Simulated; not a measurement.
# Cl on the O site in Y₆WO₁₂: how the atoms around it move

Cl on the O site in Y₆WO₁₂, a crystal with space group R3̄: charge state +1, in a supercell of 57 atoms. The atoms were relaxed with PBEsol.

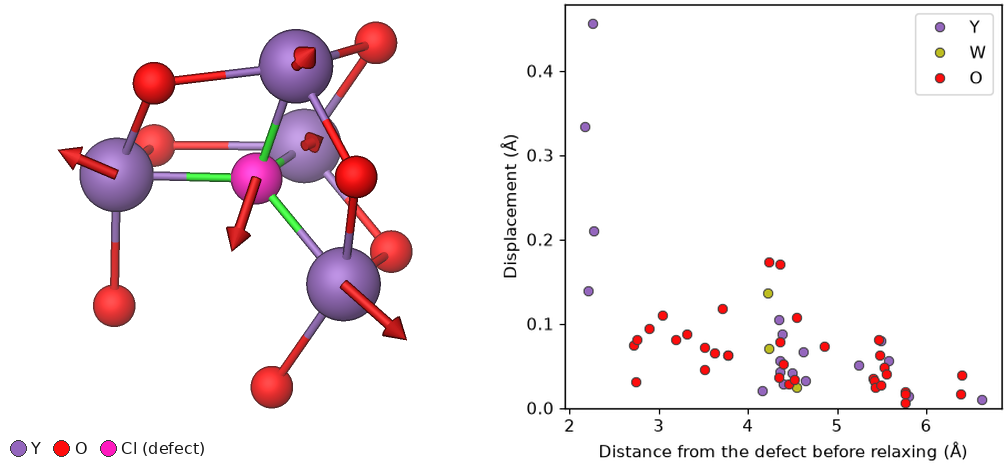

Left: the surroundings of the defect before relaxing, with arrows 3 times as long as the displacements. Right: how far each other atom moves.

The nearest neighbours of the Cl atom are four Y. Their distance from it grows from 2.23 to 2.56 Å on average. Three O from farther out come as near as that, 2.71–2.84 Å away. Cl itself leaves the site's centre by 0.42 Å. The largest displacement of another atom is 0.46 Å; beyond 4.6 Å, half the shortest distance between a defect and its periodic image, no atom moves by more than 0.09 Å.

The run (relaxation of atoms, PBEsol, Y18W3ClO35, 57 atoms, charge +1, k-mesh 1×1×1, cutoff 420 eV) took 67 s on 4 threads of Arm Neoverse V2, shared host.
